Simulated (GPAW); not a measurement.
# Optical spectrum of KTaO3, level by level

Settings are changed, step by step, from a base run on KTaO3.

Main program and level: GPAW 26.7.0; DFT, RPBE, plane-wave PAW (GPAW data sets), scalar-relativistic, RPA, optical limit.

**1. Starting point**

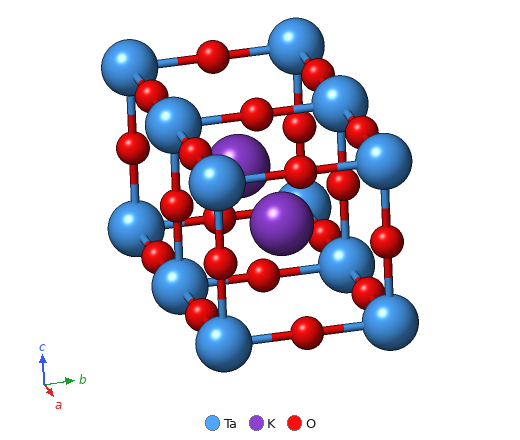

The cell as given, slightly off an axis (tantalum blue, potassium purple, oxygen red). 2×1×1 cells are drawn. Some periodic images of atoms are drawn too.

Structure file:

```
Ta K O
1.0
     3.98830    0.00000    0.00000
     0.00000    3.98830    0.00000
     0.00000    0.00000    3.98830
Ta K O
1 1 3
Direct
  0.00000 0.00000 0.00000
  0.50000 0.50000 0.50000
  0.00000 0.00000 0.50000
  0.00000 0.50000 0.00000
  0.50000 0.00000 0.00000
```

**2. Ground state**

The self-consistent density comes first; it also tells whether there is a gap, which decides the occupations and the need for a Drude term.

This step: DFT, RPBE, plane-wave PAW (GPAW data sets), scalar-relativistic, ground state (GPAW 26.7.0).

gs.py

```python
from ase import Atoms
from ase.dft.bandgap import bandgap
from gpaw import GPAW, PW, FermiDirac

atoms = Atoms(['Ta', 'K', 'O', 'O', 'O'],
              cell=[[3.988300000000, 0.000000000000, 0.000000000000],
                    [0.000000000000, 3.988300000000, 0.000000000000],
                    [0.000000000000, 0.000000000000, 3.988300000000]],
              scaled_positions=[[0.000000000000, 0.000000000000, 0.000000000000],
                                [0.500000000000, 0.500000000000, 0.500000000000],
                                [0.000000000000, 0.000000000000, 0.500000000000],
                                [0.000000000000, 0.500000000000, 0.000000000000],
                                [0.500000000000, 0.000000000000, 0.000000000000]],
              pbc=[True, True, True])
atoms.calc = GPAW(mode=PW(500), xc='RPBE', kpts={'size': (6, 6, 6), 'gamma': True},
                  occupations=FermiDirac(0.05), maxiter=150, txt='gs.txt')
print('energy (eV)', atoms.get_potential_energy())
print('Fermi level (eV)', atoms.calc.get_fermi_level())
print('valence electrons', atoms.calc.get_number_of_electrons())
print('gap (eV)', bandgap(atoms.calc, output=None)[0])
print('direct gap (eV)', bandgap(atoms.calc, direct=True, output=None)[0])
atoms.calc.write('gs.gpw')
```

Command:

```bash
OMP_NUM_THREADS=1 python gs.py
```

Numbers of over 12 decimals in the logs are rounded to 6 here.

What it wrote:

```text
__  _  _
 | _ |_)|_||  |
 |__||  | ||/\| - 26.7.0

Versions:
  Python: 3.12.14
  ASE:    3.29.0
  Numpy:  2.5.5
  Scipy:  1.18.1
  Libxc:  7.0.0

Input parameters:
  mode=PW(ecut=500.0),
  kpts=MonkhorstPack(size=(6, 6, 6), gamma=True),
  maxiter=150,
  occupations=Occupations(name='fermi-dirac', width=0.05, fixmagmom=False),
  xc=XC(name='RPBE')

Diagonalizing LCAO Hamiltonian
Converting LCAO to pw mode
   .---------.
[...]
|         26 |        13.824 |     0.000 |
|         27 |        13.824 |     0.000 |

Gap: 2.226 eV
Transition (v -> c):
  (s=0, k=18, n=19, [0.50, 0.50, 0.33]) -> (s=0, k=0, n=20, [0.00, 0.00, 0.00])
Direct/indirect transitions are different
Direct gap: 2.835 eV
Transition at: (s=0, k=0, n=19, [0.00, 0.00, 0.00])

--- standard output ---
energy (eV) -36.622291
Fermi level (eV) 6.613942
valence electrons 40.0
gap (eV) 2.225674
direct gap (eV) 2.835350
[key lines of the parts left out:]
Converged in 9 steps
Free energy:     -36.622291
dipole moment: (-36.872760, -36.872760, -36.872760)  # |e|*Ang
```

Elapsed: 20 s, on 1 thread of AMD EPYC 7R43, shared host; peak memory 0.16 GiB.

Read-outs, printed or worked out from the files:

- energy: -36.62 eV
- Fermi energy: 6.614 eV
- gap on the k-mesh: 2.226 eV
- direct gap on the mesh: 2.835 eV
- electrons: 40

There is a gap, 2.23 eV on this mesh (points off the mesh can give less), so no carriers' term is needed.

**3. Bands for the response**

At the fixed density, many empty bands are solved on the mesh of the response, since the spectrum sums over them.

This step: DFT, RPBE, plane-wave PAW (GPAW data sets), scalar-relativistic, bands at fixed density (GPAW 26.7.0).

nscf.py

```python
from ase.dft.bandgap import bandgap
from gpaw import GPAW, FermiDirac

calc = GPAW('gs.gpw').fixed_density(kpts={'size': (8, 8, 8), 'gamma': True}, nbands=49, convergence={'bands': 43},
                                    occupations=FermiDirac(0.001), txt='nscf.txt')
print('gap (eV)', bandgap(calc, output=None)[0])
print('direct gap (eV)', bandgap(calc, direct=True, output=None)[0])
print('top band over the Fermi level (eV)', min(calc.get_eigenvalues(kpt=k)[42] for k in range(len(calc.get_ibz_k_points()))) - calc.get_fermi_level())
calc.write('full.gpw', mode='all')
```

Command:

```bash
OMP_NUM_THREADS=1 python nscf.py
```

What it wrote:

```text
Diagonalizing LCAO Hamiltonian
Converting LCAO to pw mode
convergence criteria:
- Maximum integral of absolute [eigenst]ate change: 4e-08 eV^2 / valence electron
maximum number of iterations: 150

SCF iterations
|iter     |      energy | eigst |  dens |
|iter:   1||             | +3.02 |       |
|iter:   2||             | +1.86 |       |
|iter:   3||             | +0.77 |       |
[...]
|iter:  10||             | -6.66 |       |
|iter:  11||             | -7.32 |       |
|iter:  12||             | -7.83c|       |
SCF steps: 12
  __  _  _
 | _ |_)|_||  |
 |__||  | ||/\| - 26.7.0

Versions:
  Python: 3.12.14
  ASE:    3.29.0
  Numpy:  2.5.5
  Scipy:  1.18.1
  Libxc:  7.0.0

Input parameters:
  mode=PW(ecut=500.0),
  convergence={'bands': 43},
  gpts=array([21, 21, 21]),
  kpts=MonkhorstPack(size=(8, 8, 8), gamma=True),
  maxiter=150,
  nbands=49,
  occupations=Occupations(name='fermi-dirac', width=0.001, fixmagmom=False),
  parallel={},
  xc=XC(name='RPBE')

--- standard output ---
gap (eV) 2.221516
direct gap (eV) 2.835350
top band over the Fermi level (eV) 22.233125
```

It took 55 s on 1 thread; peak memory 0.22 GiB.

Read-outs, printed or worked out from the files:

| Property | Result |
| --- | --- |
| gap on the k-mesh | 2.222 eV |

**4. Dielectric function, RPA**

Transitions between filled and empty bands, summed over the zone, give the optical response, so mesh, band count and broadening shape it.

The induced potential is part of this response.

This step: DFT, RPBE, plane-wave PAW (GPAW data sets), scalar-relativistic, RPA, optical limit (GPAW 26.7.0).

df.py

```python
from gpaw.response.df import DielectricFunction

df = DielectricFunction('full.gpw', frequencies={'type': 'nonlinear', 'domega0': 0.03, 'omega2': 8},
                        ecut=30,
                        eta=0.15,
                        nbands=43,
                        txt='df.txt')
for direction in ['x']:
    df.get_dielectric_function(xc='RPA', direction=direction, filename=f'df_{direction}.csv')
```

Command:

```bash
OMP_NUM_THREADS=1 python df.py
```

What it wrote:

```text
Using integrator: PointIntegrator
NonLinearFrequencyDescriptor(from 0.000 to 93.938 eV, 535 points)
Nonperiodic BCs:  [False False False]
Using integrator: PointIntegrator
NonLinearFrequencyDescriptor(from 0.000 to 93.938 eV, 535 points)
Nonperiodic BCs:  [False False False]

Calculating chi0 body with:
    Ground state adapter containing:
    Number of spins: 1
    Number of kpoints: 512
    Number of irreducible kpoints: 35
    Number of completely occupied states: 20
    Number of partially occupied states: 20

    Linear response parametrization:
    q_c: [0.0, 0.0, 0.0]
[...]
Calculating chi0 optical extensions with:
    Ground state adapter containing:
    Number of spins: 1
    Number of kpoints: 512
    Number of irreducible kpoints: 35
    Number of completely occupied states: 20
    Number of partially occupied states: 20

    Linear response parametrization:
    Number of frequency points: 535
    Planewave cutoff: 30.0
    Number of bands: 43
    Number of planewaves: 27
    Broadening (eta): 0.15
Integrating chi0 head and wings.

Symmetries of q_c:
    Direct symmetries (Uq -> q): 48
    Indirect symmetries (TUq -> q): 0
In total 48 allowed symmetries.

35 groups of equivalent kpoints. 93.1640625% reduction.

Integral kind: spectral function wings
```

It took 13 s on 1 thread; peak memory 0.28 GiB.

Read-outs, printed or worked out from the files:

* electronic dielectric constant ε∞, mean over x, y and z (by symmetry where fewer were run): 4.730
* main peak of Im epsilon, first axis: 5.124 eV

The Im ε, E ∥ x has structure finer than the step of the table below, so its rows give means over 0.5 eV, whole bins alone (the curve runs from 0 to 15.0 eV). Peaks (eV: height): 3.98: 5.67, 5.12: 6.34, 5.97: 5.82, 9.22: 4.29, 10.38: 5.11.

Values under the direct gap are tails of Lorentzian lines. Table of Im ε, E ∥ x by photon energy; means over each step:

| photon energy (eV) | Im ε, E ∥ x |
| --- | --- |
| 0.5 | 0.0178 |
| 1.0 | 0.0389 |
| 1.5 | 0.0694 |
| 2.0 | 0.126 |
| 2.5 | 0.325 |
| 3.0 | 1.40 |
| 3.5 | 1.99 |
| 4.0 | 4.91 |
| 4.5 | 2.58 |
| 5.0 | 5.16 |
| 5.5 | 3.96 |
| 6.0 | 5.32 |
| 6.5 | 2.83 |
| 7.0 | 1.11 |
| 7.5 | 1.48 |
| 8.0 | 2.12 |
| 8.5 | 2.34 |
| 9.0 | 3.77 |
| 9.5 | 3.75 |
| 10.0 | 3.95 |
| 10.5 | 4.56 |
| 11.0 | 2.44 |
| 11.5 | 1.75 |
| 12.0 | 1.66 |
| 12.5 | 1.56 |
| 13.0 | 1.74 |
| 13.5 | 1.91 |
| 14.0 | 1.76 |
| 14.5 | 1.18 |

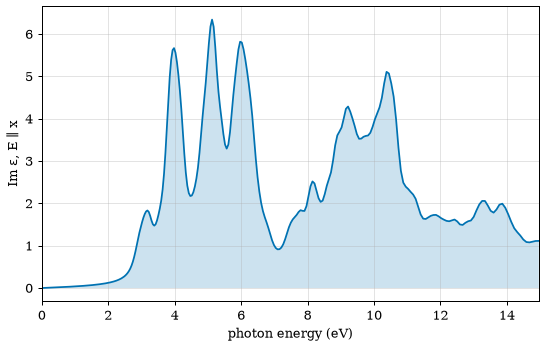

Im ε, E ∥ x against photon energy.

**5. Long-range kernel, α = 0.5 with scissors of 1.5 eV**

The long-range kernel −α/q² adds an attraction of electron and hole with one typed parameter; it suits continuum excitons, not bound series.

This step: DFT, RPBE, plane-wave PAW (GPAW data sets), scalar-relativistic, linear-response TDDFT with the long-range kernel, α = 0.5, optical limit (GPAW 26.7.0).

df.py, as its differences from that of step 4:

```diff
@@ -6,4 +6,5 @@
                         nbands=43,
+                        eshift=1.5,
                         txt='df.txt')
 for direction in ['x']:
-    df.get_dielectric_function(xc='RPA', direction=direction, filename=f'df_{direction}.csv')
+    df.get_dielectric_function(xc='LR0.5', direction=direction, filename=f'df_{direction}.csv')
```

Command:

```bash
OMP_NUM_THREADS=1 python df.py
```

What it wrote:

```text
Using integrator: PointIntegrator
NonLinearFrequencyDescriptor(from 0.000 to 93.938 eV, 535 points)
Nonperiodic BCs:  [False False False]
Using integrator: PointIntegrator
NonLinearFrequencyDescriptor(from 0.000 to 93.938 eV, 535 points)
Nonperiodic BCs:  [False False False]

Calculating chi0 body with:
    Ground state adapter containing:
    Number of spins: 1
    Number of kpoints: 512
    Number of irreducible kpoints: 35
    Number of completely occupied states: 20
    Number of partially occupied states: 20

    Linear response parametrization:
    q_c: [0.0, 0.0, 0.0]
[...]
Calculating chi0 optical extensions with:
    Ground state adapter containing:
    Number of spins: 1
    Number of kpoints: 512
    Number of irreducible kpoints: 35
    Number of completely occupied states: 20
    Number of partially occupied states: 20

    Linear response parametrization:
    Number of frequency points: 535
    Planewave cutoff: 30.0
    Number of bands: 43
    Number of planewaves: 27
    Broadening (eta): 0.15
Integrating chi0 head and wings.

Symmetries of q_c:
    Direct symmetries (Uq -> q): 48
    Indirect symmetries (TUq -> q): 0
In total 48 allowed symmetries.

35 groups of equivalent kpoints. 93.1640625% reduction.

Integral kind: spectral function wings
```

Elapsed: 14 s, on 1 thread; peak memory 0.26 GiB.

This step gave:

| Quantity | Value |
| --- | --- |
| electronic dielectric constant ε∞, mean over x, y and z (by symmetry where fewer were run) | 4.487 |
| main peak of Im epsilon, first axis | 5.387 eV |

The Im ε has structure finer than the step of the table below, so its rows give means over 0.5 eV, whole bins alone (the curve runs from 0 to 15.0 eV). Peaks (eV: height): base run 3.98: 5.67, 5.12: 6.34, 5.97: 5.82, 9.22: 4.29, 10.38: 5.11; long-range kernel, α = 0.5 with scissors of 1.5 eV 5.37: 8.15, 6.55: 7.73, 7.44: 6.17, 10.66: 4.70, 11.87: 4.87.

The runs together. The Im ε by photon energy; means over each step:

```
photon energy (eV)  base run  long-range kernel, α = 0.5 with scissors of 1.5 eV
               0.5    0.0178                                             0.00983
               1.0    0.0389                                              0.0205
               1.5    0.0694                                              0.0333
               2.0     0.126                                              0.0499
               2.5     0.325                                              0.0738
               3.0      1.40                                               0.113
               3.5      1.99                                               0.195
               4.0      4.91                                               0.512
               4.5      2.58                                                2.23
               5.0      5.16                                                3.37
               5.5      3.96                                                6.73
               6.0      5.32                                                3.42
               6.5      2.83                                                6.65
               7.0      1.11                                                4.43
               7.5      1.48                                                5.50
               8.0      2.12                                                2.54
               8.5      2.34                                                1.14
               9.0      3.77                                                1.70
               9.5      3.75                                                2.47
              10.0      3.95                                                2.79
              10.5      4.56                                                4.34
              11.0      2.44                                                3.92
              11.5      1.75                                                4.12
              12.0      1.66                                                4.12
              12.5      1.56                                                2.14
              13.0      1.74                                                1.62
              13.5      1.91                                                1.58
              14.0      1.76                                                1.51
              14.5      1.18                                                1.73
```

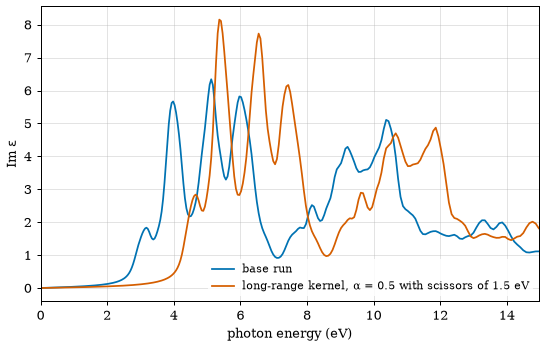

Im ε, plotted against photon energy.

ε∞ goes from 4.73 to 4.49 and the main peak goes from 5.12 to 5.39 eV, at about the same cost with the bands' step included (this step alone took 14 s, against 13 s). Kernel and scissors change together here, so their effects are mixed.

**6. Broadening, 0.5 eV**

The broadening is typed; it stands in for lifetimes and for the finite mesh, and it sets peak heights.

This step: DFT, RPBE, plane-wave PAW (GPAW data sets), scalar-relativistic, RPA, optical limit (GPAW 26.7.0).

df.py

```python
from gpaw.response.df import DielectricFunction

df = DielectricFunction('full.gpw', frequencies={'type': 'nonlinear', 'domega0': 0.03, 'omega2': 8},
                        ecut=30,
                        eta=0.5,
                        nbands=43,
                        txt='df.txt')
for direction in ['x']:
    df.get_dielectric_function(xc='RPA', direction=direction, filename=f'df_{direction}.csv')
```

Command:

```bash
OMP_NUM_THREADS=1 python df.py
```

What it wrote:

```text
Using integrator: PointIntegrator
NonLinearFrequencyDescriptor(from 0.000 to 93.938 eV, 535 points)
Nonperiodic BCs:  [False False False]
Using integrator: PointIntegrator
NonLinearFrequencyDescriptor(from 0.000 to 93.938 eV, 535 points)
Nonperiodic BCs:  [False False False]

Calculating chi0 body with:
    Ground state adapter containing:
    Number of spins: 1
    Number of kpoints: 512
    Number of irreducible kpoints: 35
    Number of completely occupied states: 20
    Number of partially occupied states: 20

    Linear response parametrization:
    q_c: [0.0, 0.0, 0.0]
[...]
Calculating chi0 optical extensions with:
    Ground state adapter containing:
    Number of spins: 1
    Number of kpoints: 512
    Number of irreducible kpoints: 35
    Number of completely occupied states: 20
    Number of partially occupied states: 20

    Linear response parametrization:
    Number of frequency points: 535
    Planewave cutoff: 30.0
    Number of bands: 43
    Number of planewaves: 27
    Broadening (eta): 0.5
Integrating chi0 head and wings.

Symmetries of q_c:
    Direct symmetries (Uq -> q): 48
    Indirect symmetries (TUq -> q): 0
In total 48 allowed symmetries.

35 groups of equivalent kpoints. 93.1640625% reduction.

Integral kind: spectral function wings
```

It took 13 s on 1 thread; peak memory 0.27 GiB.

This step gave:

| Quantity | Value |
| --- | --- |
| electronic dielectric constant ε∞, mean over x, y and z (by symmetry where fewer were run) | 4.704 |
| main peak of Im epsilon, first axis | 5.182 eV |

The Im ε has structure finer than the step of the table below, so its rows give means over 1 eV, whole bins alone (the curve runs from 0 to 15.0 eV). Peaks (eV: height): base run 4.0: 5.67, 5.1: 6.34, 6.0: 5.82, 9.2: 4.29, 10.4: 5.11; broadening, 0.5 eV 5.2: 4.04, 10.3: 3.64.

The runs together. Table of Im ε by photon energy; means over each step:

```
photon energy (eV)  base run  broadening, 0.5 eV
                 1    0.0400               0.129
                 2     0.139               0.404
                 3      1.20                1.41
                 4      3.71                3.06
                 5      4.29                3.74
                 6      4.49                3.70
                 7      1.37                2.05
                 8      2.02                2.18
                 9      3.50                3.11
                10      4.10                3.53
                11      2.72                2.67
                12      1.65                1.81
                13      1.75                1.73
                14      1.66                1.59
```

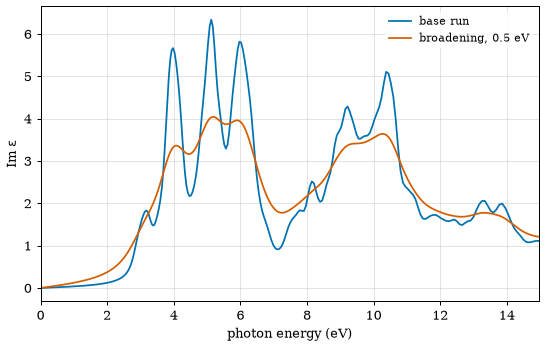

Im ε, plotted against photon energy.

ε∞ goes from 4.73 to 4.70 and the main peak goes from 5.12 to 5.18 eV, at about the same cost with the bands' step included (this step alone took 13 s, against 13 s).

(Part 1 of 2 ends here.)

[Machine, clock and banner lines and Python warnings are left out of the logs.]

[Logs are printed without paths, hosts, clocks, repeated set-up lines and the standing remarks that a program may print on its own settings, such as how far it seeks lower states.]

[Hosts, paths, dates, database ids (printed as entryN), source tags and the programs' standing remarks are cut or masked in the printed files.]
